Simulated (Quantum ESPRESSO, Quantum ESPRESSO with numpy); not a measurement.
# Carriers in MgS, part 5 of 5

Aim: where do the bands of MgS have their extrema, how heavy are electrons and holes, and what Seebeck coefficient follows?

Quantum ESPRESSO 7.5; DFT PBEsol, scalar-relativistic, plane waves, GBRV ultrasoft pseudopotentials.

So far. Step 6 (Bands along a path): On this path the gap is direct, 3.33 eV, with the valence top at Γ and the conduction bottom at Γ. Step 7 (Curvature at the band edges): The refined gap is 3.329 eV, within a few meV of the value on the ground-state mesh. The valence top is threefold here, which spin–orbit coupling would split.

## Step 8: Transport from the interpolated bands

Boltzmann transport with one relaxation time: doping only moves the chemical potential, and τ drops out of the Seebeck and Hall coefficients.

This step: DFT PBEsol, scalar-relativistic, plane waves, GBRV ultrasoft pseudopotentials (Quantum ESPRESSO with numpy post-processing).

Numbers from this step:

- hole density-of-states mass at 300 K: 6.05 m_e, all valleys
- electron density-of-states mass at 300 K: 0.259 m_e, all valleys; rough where light
- gap used: 3.329 eV

Rigid bands, constant relaxation time; rows that the mesh does not resolve are left out; x, y and z agree. Transport, by row, the first 40 of 48 rows:

| T (K) | doping (cm^-3, + holes) | mu - E_VBM (eV) | S x (uV/K) | sigma/tau x (1/(Ω m s)) | kappa_e/tau x (W/(m K s)) | S² sigma/tau x (W/(m K² s)) | R_H, B along z (cm³/C) | Lorenz number (1e-8 V²/K²) | conductivity mass (m_e) | minority/majority carriers | mean S with tau ~ 1/DOS (uV/K) |
| --- | --- | --- | --- | --- | --- | --- | --- | --- | --- | --- | --- |
| 300 | -1.00e21 | 3.967 | -29.1 | 6.42e19 | 4.65e14 | 5.44e10 | -0.00628 | 2.41 | 0.439 | 8.50e-68 | -12.9 |
| 300 | -3.00e20 | 3.772 | -47.5 | 2.32e19 | 1.75e14 | 5.25e10 | -0.0211 | 2.51 | 0.364 | 5.30e-64 | 13.4 |
| 300 | -1.00e20 | 3.611 | -39.7 | 9.22e18 | 6.85e13 | 1.45e10 | -0.0624 | 2.48 | 0.305 | 8.30e-61 | -11.3 |
| 300 | -3.00e19 | 3.458 | -76.3 | 3.07e18 | 2.06e13 | 1.79e10 | -0.209 | 2.23 | 0.275 | 1.00e-57 | -43 |
| 300 | -1.00e19 | 3.384 | -138.2 | 1.07e18 | 6.46e12 | 2.04e10 | -0.624 | 2.01 | 0.264 | 5.40e-56 | -98.1 |
| 300 | -3.00e18 | 3.334 | -228.5 | 3.25e17 | 1.83e12 | 1.70e10 | -2.07 | 1.88 | 0.26 | 1.20e-54 | -179.7 |
| 300 | -1.00e18 | 3.3 | -319 | 1.09e17 | 5.96e11 | 1.11e10 | -6.22 | 1.83 | 0.26 | 1.30e-53 | -267.3 |
| 300 | -1.00e17 | 3.238 | -515.5 | 1.09e16 | 5.90e10 | 2.89e9 | -62.2 | 1.81 | 0.259 | 1.50e-51 | -462.4 |
| 300 | 1.00e17 | 0.2127 | 911.8 | 1.94e15 | 1.01e10 | 1.62e9 | 51.9 | 1.74 | 1.45 | 1.50e-51 | 876.6 |
| 300 | 1.00e18 | 0.1531 | 713.4 | 1.94e16 | 1.01e11 | 9.89e9 | 5.19 | 1.74 | 1.45 | 1.50e-53 | 678.2 |
| 300 | 3.00e18 | 0.1247 | 618.8 | 5.83e16 | 3.04e11 | 2.23e10 | 1.73 | 1.74 | 1.45 | 1.70e-54 | 583.6 |
| 300 | 1.00e19 | 0.0934 | 515.1 | 1.94e17 | 1.01e12 | 5.15e10 | 0.519 | 1.74 | 1.45 | 1.50e-55 | 480 |
| 300 | 3.00e19 | 0.0644 | 420.8 | 5.82e17 | 3.05e12 | 1.03e11 | 0.173 | 1.75 | 1.45 | 1.60e-56 | 385.8 |
| 300 | 1.00e20 | 0.0316 | 318.4 | 1.93e18 | 1.03e13 | 1.96e11 | 0.0515 | 1.77 | 1.46 | 1.40e-57 | 283.8 |
| 300 | 3.00e20 | -0.0019 | 227.6 | 5.73e18 | 3.15e13 | 2.97e11 | 0.0169 | 1.83 | 1.48 | 1.20e-58 | 194.2 |
| 300 | 1.00e21 | -0.0505 | 137.4 | 1.86e19 | 1.11e14 | 3.50e11 | 0.00492 | 1.99 | 1.52 | 5.70e-60 | 108 |
| 600 | -1.00e21 | 3.959 | -57.1 | 6.36e19 | 8.96e14 | 2.08e11 | -0.00629 | 2.35 | 0.443 | 5.60e-34 | -21.8 |
| 600 | -3.00e20 | 3.752 | -86.1 | 2.28e19 | 3.57e14 | 1.69e11 | -0.0212 | 2.61 | 0.371 | 1.00e-31 | 18.3 |
| 600 | -1.00e20 | 3.59 | -91.8 | 8.96e18 | 1.46e14 | 7.55e10 | -0.063 | 2.71 | 0.315 | 7.10e-30 | -20.1 |
| 600 | -3.00e19 | 3.439 | -142 | 2.96e18 | 4.00e13 | 5.98e10 | -0.209 | 2.25 | 0.285 | 4.40e-28 | -86.7 |
| 600 | -1.00e19 | 3.349 | -219.2 | 1.02e18 | 1.26e13 | 4.91e10 | -0.627 | 2.05 | 0.276 | 7.60e-27 | -163.2 |
| 600 | -3.00e18 | 3.274 | -316.6 | 3.10e17 | 3.66e12 | 3.11e10 | -2.09 | 1.96 | 0.272 | 1.10e-25 | -259.1 |
| 600 | -1.00e18 | 3.214 | -409.4 | 1.04e17 | 1.21e12 | 1.74e10 | -6.26 | 1.94 | 0.271 | 1.00e-24 | -351.3 |
| 600 | -1.00e17 | 3.093 | -607 | 1.04e16 | 1.20e11 | 3.83e9 | -62.6 | 1.93 | 0.271 | 1.10e-22 | -548.6 |
| 600 | 1.00e17 | 0.4771 | 999.8 | 1.83e15 | 1.99e10 | 1.83e9 | 48.2 | 1.81 | 1.54 | 1.10e-22 | 958.3 |
| 600 | 1.00e18 | 0.358 | 801.4 | 1.83e16 | 1.99e11 | 1.18e10 | 4.82 | 1.81 | 1.54 | 1.10e-24 | 759.8 |
| 600 | 3.00e18 | 0.3012 | 706.8 | 5.50e16 | 5.96e11 | 2.75e10 | 1.61 | 1.81 | 1.54 | 1.20e-25 | 665.2 |
| 600 | 1.00e19 | 0.2388 | 603.1 | 1.83e17 | 1.99e12 | 6.66e10 | 0.482 | 1.81 | 1.54 | 1.10e-26 | 561.5 |
| 600 | 3.00e19 | 0.1816 | 508.6 | 5.49e17 | 5.97e12 | 1.42e11 | 0.161 | 1.81 | 1.54 | 1.20e-27 | 467 |
| 600 | 1.00e20 | 0.1181 | 405.4 | 1.83e18 | 1.99e13 | 3.01e11 | 0.0481 | 1.82 | 1.54 | 1.00e-28 | 364 |
| 600 | 3.00e20 | 0.0576 | 312.4 | 5.46e18 | 6.03e13 | 5.33e11 | 0.0159 | 1.84 | 1.55 | 1.10e-29 | 271.3 |
| 600 | 1.00e21 | -0.0177 | 214.4 | 1.80e19 | 2.06e14 | 8.27e11 | 0.00468 | 1.91 | 1.57 | 7.50e-31 | 174.2 |
| 900 | -1.00e21 | 3.946 | -82.6 | 6.27e19 | 1.29e15 | 4.27e11 | -0.0063 | 2.29 | 0.45 | 1.50e-22 | -24.1 |
| 900 | -3.00e20 | 3.722 | -121.3 | 2.22e19 | 5.20e14 | 3.26e11 | -0.0213 | 2.61 | 0.382 | 8.90e-21 | 1.9 |
| 900 | -1.00e20 | 3.554 | -147.2 | 8.51e18 | 2.16e14 | 1.84e11 | -0.0638 | 2.82 | 0.331 | 2.30e-19 | -43.5 |
| 900 | -3.00e19 | 3.4 | -207.1 | 2.79e18 | 6.49e13 | 1.20e11 | -0.212 | 2.58 | 0.303 | 5.70e-18 | -123 |
| 900 | -1.00e19 | 3.292 | -287.4 | 9.59e17 | 2.10e13 | 7.92e10 | -0.634 | 2.44 | 0.294 | 6.90e-17 | -207.9 |
| 900 | -3.00e18 | 3.189 | -386.1 | 2.91e17 | 6.23e12 | 4.34e10 | -2.11 | 2.38 | 0.291 | 8.60e-16 | -307.7 |
| 900 | -1.00e18 | 3.102 | -479.3 | 9.73e16 | 2.07e12 | 2.23e10 | -6.33 | 2.36 | 0.29 | 8.00e-15 | -401.2 |
| 900 | -1.00e17 | 2.922 | -677 | 9.74e15 | 2.06e11 | 4.47e9 | -63.3 | 2.35 | 0.289 | 8.10e-13 | -599.1 |

Mean of the diagonal. The Seebeck coefficient by p-type doping:

| p-type doping (cm^-3) | 300 K (μV/K) | 600 K (μV/K) | 900 K (μV/K) |
| --- | --- | --- | --- |
| 1.0e17 | 912 | 1000 | 1052 |
| 1.0e18 | 713 | 801 | 854 |
| 3.0e18 | 619 | 707 | 759 |
| 1.0e19 | 515 | 603 | 656 |
| 3.0e19 | 421 | 509 | 561 |
| 1.0e20 | 318 | 405 | 458 |
| 3.0e20 | 228 | 312 | 364 |
| 1.0e21 | 137 | 214 | 263 |

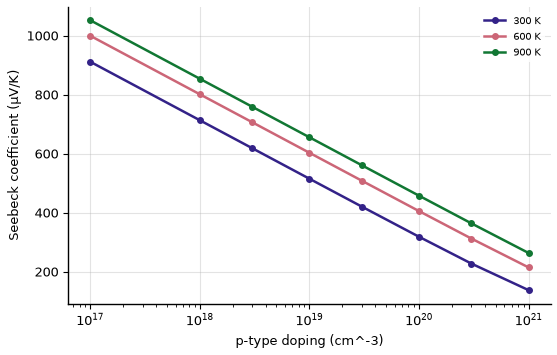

Seebeck coefficient against p-type doping.

Table of density of states by energy, zero at the valence-band maximum; read off at these points:

| energy (eV) | density of states (states/eV/cell) |
| --- | --- |
| -1.50 | 1.39 |
| -1.00 | 2.98 |
| -0.50 | 3.21 |
| -0.38 | 3.33 |
| 0.00 | 0.311 |
| 0.50 | 0 |
| 1.00 | 0 |
| 1.50 | 0 |
| 2.00 | 0 |
| 2.50 | 0 |
| 3.00 | 0 |
| 3.50 | 0.018 |
| 4.00 | 0.230 |
| 4.50 | 0.47 |

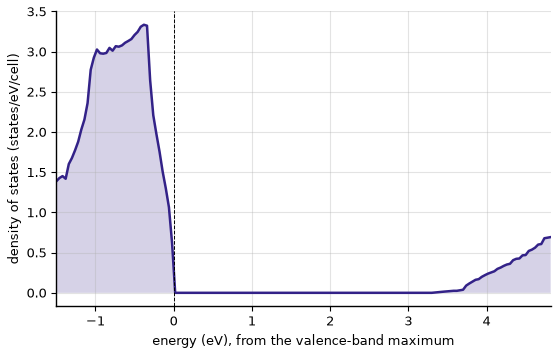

Density of states, plotted against energy.

Settings: bands on 20×20×20 points, 1607 star functions (5 a point), sums on 120×120×120; no shift of the gap.

The thermal density-of-states mass of electrons, 0.26 mₑ, agrees with 0.25 mₑ from the curvature and the valley count.

## Step 9: Summary of results

| Property | Result |
| --- | --- |
| gap | 3.329 eV, direct |
| valence-band maximum | Γ |
| conduction-band minimum | Γ |
| electron masses (mₑ) | 0.25, 0.25, 0.25 |
| hole masses along [100], from the top branch down (mₑ) | 1.45, 1.45, 0.314 |
| hole masses along [111], from the top branch down (mₑ) | 3.8, 3.8, 0.248 |
| Seebeck coefficient at 300 K, n-type 1e19 cm⁻³ (x, y, z) | -138, -138, -138 µV/K |
| Seebeck coefficient at 300 K, p-type 1e19 cm⁻³ (x, y, z) | 515, 515, 515 µV/K |

What this shows: MgS has a direct gap of 3.33 eV at this level, from Γ to Γ, with conductivity masses of 0.25 mₑ (from the curvature) for electrons and 1.4 mₑ (thermal average) for holes. The conduction valley is nearly isotropic. The valence top is 3-fold degenerate, so holes have several branches whose masses depend on direction. At 1e20 cm⁻³ and 300 K the power factor over τ is larger for holes, by a factor of 14; equal relaxation times are assumed, which favours heavy bands. Between 1e17 and 1e18 cm⁻³ the Seebeck coefficient of holes falls by 198 µV/K, the (k/e) ln 10 = 198 µV/K a decade of a non-degenerate gas. Semilocal functionals usually give gaps that are too small, and light masses that are too light along with them. Without spin–orbit coupling the valence top is threefold; the coupling would split off one band and change the heavy-hole masses.

Wall times in the study that this comes from, which may hold more runs than are used here (Quantum ESPRESSO's pw.x, PBEsol, MgS, 2 atoms, cutoff 45 Ry), all on 4 MPI ranks of Arm Neoverse V2, shared host:

| run | k-mesh | dense mesh | runs | wall time |
| --- | --- | --- | --- | --- |
| SCF | 6×6×6 | – | 2 | 2.5 to 3.2 s each |
| cell relaxation | 6×6×6 | – | 1 | 10 s |
| states at fixed density | 20×20×20 | 20×20×20 | 1 | 18 s |
| bands at fixed density | – | – | 2 | 4.6 to 15 s each |

Each time is that of one step. Some steps read the files of earlier runs, which need not all be listed here.

[Hosts, paths, dates, database ids (printed as entryN), source tags and the programs' standing remarks are cut or masked in the printed files.]
